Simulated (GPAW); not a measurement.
# Where the states of a Be(001) film live

A film of Be (space group P6₃/mmc) with (001) faces, 8 atomic planes thick (a = 2.285 Å in the plane). Dots are coloured by the share of each state in the outer layers of the two faces and the vacuum beyond; lines join the levels by number. Taken from a PBEsol calculation by GPAW (a plane-wave cutoff of 420 eV and 18 × 18 × 1 k-points). Zero is the Fermi level.

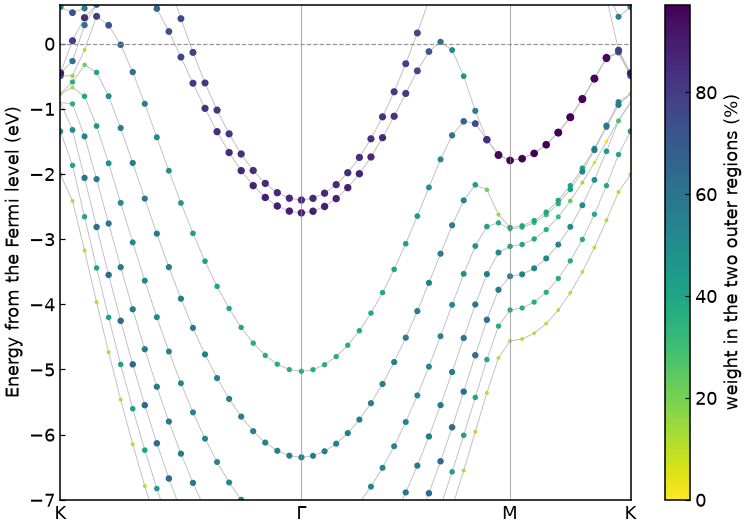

## Exercises

1. Which states would you call surface states, and how can you tell?
2. Why are there so many separate lines?

## Answers

1. Those with their weight in the outer layers and next to none in the middle, such as the level at −1.79 eV at M. With only 8 planes, though, a film level with a node in the middle can look much the same.
2. The slab is 8 atomic planes thick, so each bulk band appears as a bundle of standing waves across the film.

Levels at the labelled points that keep to the outer layers:

```
point  energy (eV)  weight in the two outer regions (%)  weight in the middle region (%)
    M        −1.79                                   97                                0
    K        −0.45                                   89                                1
    Γ        −2.60                                   89                                5
    Γ        −2.40                                   86                                7
```

For comparison, half of all levels shown have more than 54 % of their weight in the outer regions and more than 34 % in the middle one. In a film of 8 planes other surface states can reach the middle too and so miss this list.

Spin–orbit coupling is left out.

The run (GPAW, SCF and bands, PBEsol, Be, 8 atoms, k-mesh 18×18×1, cutoff 420 eV) took 39 s on 4 MPI ranks of Intel Xeon Platinum 8488C (Sapphire Rapids), shared host.
